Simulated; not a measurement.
# Direct or indirect: RbScS2 (R-3m)

```cif
data_structure
_symmetry_space_group_name_H-M 'R-3m:H'
_symmetry_Int_Tables_number 166
_cell_length_a 3.8299
_cell_length_b 3.8299
_cell_length_c 22.6560
_cell_angle_alpha 90.000
_cell_angle_beta 90.000
_cell_angle_gamma 120.000
_cell_volume 287.80
loop_
_atom_site_label
_atom_site_type_symbol
_atom_site_symmetry_multiplicity
_atom_site_Wyckoff_symbol
_atom_site_fract_x
_atom_site_fract_y
_atom_site_fract_z
_atom_site_occupancy
Rb1 Rb 3 a 0.00000 0.00000 0.00000 1
Sc1 Sc 3 b 0.66667 0.33333 0.83333 1
S1 S 6 c 0.00000 0.00000 0.77189 1
```

Method: PBE, independent particles, without spin-orbit coupling, line width 0.1 eV (Gaussian). The band structure gives a fundamental gap of 1.73 eV. The spectrum of vertical transitions near the edge:

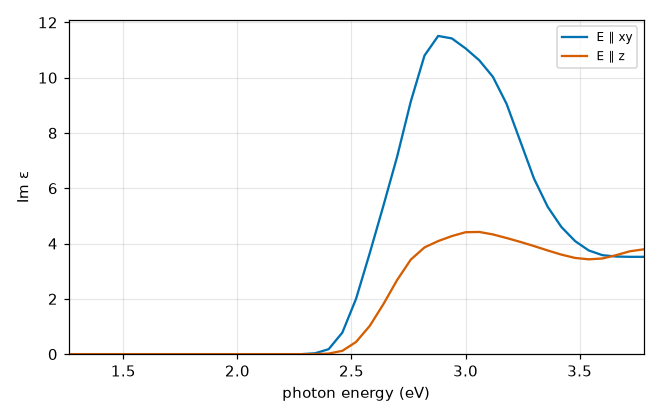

(1) Is the gap direct or indirect, and about where do vertical transitions set in?

Results:

(1) Indirect, by the band path, whose least direct gap is 2.48 eV. The curves fit this: they stay near zero above 1.73 eV and rise only from about 2.5 eV, though a forbidden direct transition would look alike. Lines are broadened by 0.1 eV, which spreads the edge, and phonons, which would give weak absorption from the fundamental gap up, are left out.

Run times and hardware (PBE, RbScS2, 4 atoms, k-mesh 7×7×7, cutoff 420 eV), all on 4 threads of Intel Xeon at 2.50GHz (Skylake/Cascade Lake), shared host:

| run | dense mesh | wall time |
| --- | --- | --- |
| SCF and bands | – | 4.5 s |
| SCF and optical response | 8×8×8 | 73 s |

[Logs are printed without paths, hosts, clocks, repeated set-up lines and the standing remarks that a program may print on its own settings, such as how far it seeks lower states.]
